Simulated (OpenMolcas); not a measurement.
## Run report: Ti³⁺, multiconfigurational calculation

System: Ti³⁺, among 6 point charges of −1.5 e at 2.07 Å, trigonal prism (D3h), axial distortion 1.15, whose field is part of the energies.
Method: state-averaged SS-CASPT2, IPEA shift 0.25, imaginary shift 0.1 hartree, closed shells 3s 3p correlated, active space 1 electron in the shell 3d, basis ANO-RCC-VTZP, DKH2 scalar Hamiltonian, spin-orbit coupling by RASSI with atomic mean-field integrals (OpenMolcas).

## Key numbers

```tsv
quantity	value
outcome	converged
energy of the lowest spin-free term	−858.26796 hartree
energy of the lowest spin-orbit level	−858.26801 hartree
CASPT2 correlation energy	−0.2688 hartree
largest spread among components of a term	120.0 cm⁻¹
lowest reference weight	0.957
hardware	1 CPU thread, shared host
wall time	1.1 s
```

## Notes

The components of ²E, which symmetry makes degenerate, are split by 120 cm⁻¹ in CASPT2. This is an artefact; the levels of such states rest on averages and are uncertain by about as much. To bear in mind: point charges lack covalency, field too small at true ligand charges.

## The input
```
&GATEWAY
Coord
1

Ti 0.0 0.0 0.0
Basis=ANO-RCC-VTZP
Group=NoSym
NoMove
AngMom=0.0 0.0 0.0
AMFI
XField
6 Angstrom 0
1.725445 0.000000 1.143564 -1.500000
-0.862723 1.494280 1.143564 -1.500000
-0.862723 -1.494280 1.143564 -1.500000
1.725445 0.000000 -1.143564 -1.500000
-0.862723 1.494280 -1.143564 -1.500000
-0.862723 -1.494280 -1.143564 -1.500000
&SEWARD
&RASSCF
FileOrb=start.orb
Symmetry=1
Spin=2
nActEl=1 0 0
Inactive=9
Ras2=5
CIRoot=5 5 1
SDav=5
CIMx=300
Iter=120 100
PrWF=0.3
OrbListing=Nothing
MaxOrb=0
>>> COPY $Project.JobIph JOB001
&RASSI
NrOfJobIphs=1 5
1 2 3 4 5
IphNames
JOB001
EJob
SpinOrbit
DIPRint=1.0
SOCoupling=1000.0
Subsets=2
Property=9
'ANGMOM' 1 'ANGMOM' 2 'ANGMOM' 3 'MLTPL  1' 1 'MLTPL  1' 2 'MLTPL  1' 3
'AMFI' 1 'AMFI' 2 'AMFI' 3
SOProperty=3
'ANGMOM' 1 'ANGMOM' 2 'ANGMOM' 3
>>> COPY JOB001 $Project.JobIph
&CASPT2
Multistate=5 1 2 3 4 5
NoMult
Frozen=5
IPEA=0.25
Imaginary=0.1
MaxIter=60
WThr=0.0 0.3 0.05
PrWF=0.5
NoMix
```

The file start.orb holds starting orbitals from an earlier step. A driver script formed the levels outside the program, from RASSI's spin-orbit matrix and the CASPT2 energies (for multi-state variants, the effective Hamiltonian), averaged over the components of each term or state. The log and the time are those of the CASPT2 step.

Launched with:
```bash
OMP_NUM_THREADS=1 MOLCAS_MEM=1689 MOLCAS_PROJECT=a pymolcas a.inp > a.log  # once for each step of the input, in one work folder
```

## Log (extracts)
```
--- CASPT2 ---
Orbital specifications:
      -----------------------

      Symmetry species                           1
                                                 a
      Frozen orbitals                            5
      Inactive orbitals                          4
      Active orbitals                            5
      Secondary orbitals                        45
      Deleted orbitals                           0
      Number of basis functions                 59
Type of calculation                        SS-CASPT2
      Fock operator                              state-specific
      IPEA shift                                 0.25
      Real shift                                 0.00
      Imaginary shift                            0.10
      The input orbitals will be transformed to quasi-canonical
Reference energy:        -857.9991502527
      E2 (Non-variational):      -0.2687235068
      Shift correction:          -0.0000876570
      E2 (Variational):          -0.2688111637
      Total energy:            -858.2679614164
      Residual norm:              0.0000000405
      Reference weight:           0.95714
      Contributions to the CASPT2 correlation energy
      Active & Virtual Only:          0.0000000002
      One Inactive Excited:          -0.0544565502
      Two Inactive Excited:          -0.2142669567
Reference energy:        -857.9867502794
      E2 (Non-variational):      -0.2687591511
      Shift correction:          -0.0000875353
      E2 (Variational):          -0.2688466864
      Total energy:            -858.2555969658
      Residual norm:              0.0000000695
      Reference weight:           0.95717
      Contributions to the CASPT2 correlation energy
      Active & Virtual Only:          0.0000000002
      One Inactive Excited:          -0.0546041676
      Two Inactive Excited:          -0.2141549837
::    CASPT2 Root  1     Total energy:   -858.26796142
::    CASPT2 Root  2     Total energy:   -858.25559697
::    CASPT2 Root  3     Total energy:   -858.25614391
::    CASPT2 Root  4     Total energy:   -858.25275640
::    CASPT2 Root  5     Total energy:   -858.25275667
```

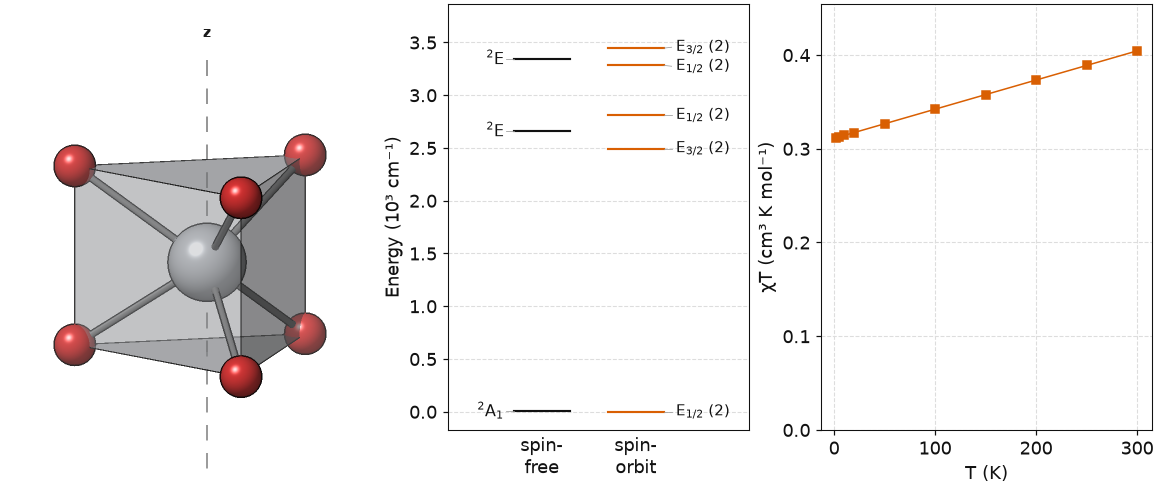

Figure 1. Ti³⁺ (3d) among 6 point charges of −1.5 e at 2.07 Å, arranged as: trigonal prism (D3h), axial distortion 1.15, with its levels and susceptibility. Labels give the representation in O, Td, D4 or D3 as the site allows (double group for half-integer spin) where it could be assigned and, in brackets, the degeneracy; spin-free states, where drawn, share the zero of the spin-orbit levels. Powder susceptibility by Van Vleck's formula. The ground level is E₁/₂, a Kramers doublet, 100 % from states of spin multiplicity 2. Its principal g values are 1.73, 1.73 and 2.00. The next level lies at 2,490 cm⁻¹ (E₃/₂). The lowest spin-free state is ²A₁, from the free-ion D term; of the same spin there follow at 2,650 cm⁻¹ (²E) and 3,340 cm⁻¹ (²E) above it. χT is 0.312 cm³ K mol⁻¹ at 2 K and 0.404 at 300 K, an effective moment of 1.80 μB.
